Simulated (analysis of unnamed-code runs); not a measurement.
# Gap states of Pb_Na in a monolayer of NaHO

Pb on a Na site (Pb_Na) in a single layer of NaHO, cut from the Cmcm crystal, in a cell of 96 atoms before the defect (PBE). Dots mark filled levels, one electron each.

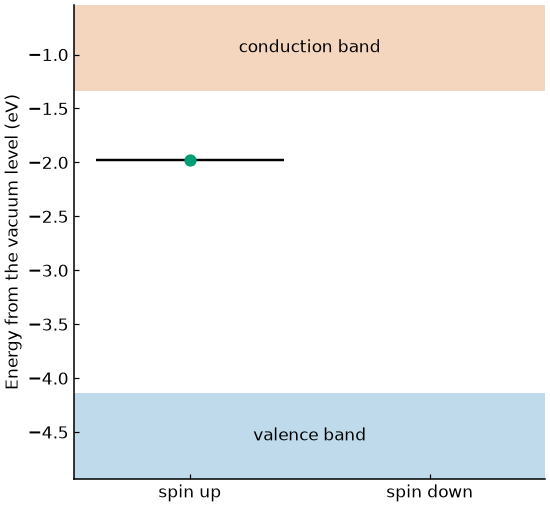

The host's gap runs from 4.14 to 1.34 eV below the vacuum, so it is 2.80 eV wide. PBE makes the gap too small as a rule. More than 0.15 eV from its edges the defect has one filled level, 2.16 eV (spin up) above the valence edge, and no empty one. The neutral defect costs 2.54 eV if Na and Pb are exchanged with the pure elements, which is one end of the range of conditions. Only a total moment of 1 μB was run, so a state with another moment may lie lower. Two more levels (two empty) lie closer to the band edges and are left out, since in such a cell they can't be told from the host's. The layer was cut from the bulk crystal; whether it can stand alone isn't tested. These are one-particle levels of the neutral defect at the zone centre; they show where charge could go, not at which Fermi level the charge changes.

Values given without a source come from calculations.

Wall times in the study that this comes from, which may hold more runs than are used here (cutoff 420 eV), all on 4 threads of Arm Neoverse V2, shared host:

| run | level | formula | atoms | charge | k-mesh | wall time |
| --- | --- | --- | --- | --- | --- | --- |
| cell relaxation | PBE | NaHO | 6 | 0 | 10×10×1 | 23 s |
| SCF | PBE | NaHO | 96 | 0 | 1×1×1 | 15 s |
| relaxation of atoms | PBE | NaHO | 96 | 0 | 1×1×1 | 66 s |
| SCF and bands | PBE | NaHO | 6 | 0 | 4×4×1 | 4.3 s |
| relaxation of atoms | PBE, spin-polarised | Na31H32PbO32 | 96 | 0 | 1×1×1 | 9 min |
| relaxation of atoms | PBE | Na31H32PbO32 | 96 | +1 | 1×1×1 | 5.1 min |
| SCF and DOS | PBE, spin-polarised | Na31H32PbO32 | 96 | 0 | 1×1×1 | 4.5 min |
| SCF and DOS | PBE | Na31H32PbO32 | 96 | +1 | 1×1×1 | 1.9 min |
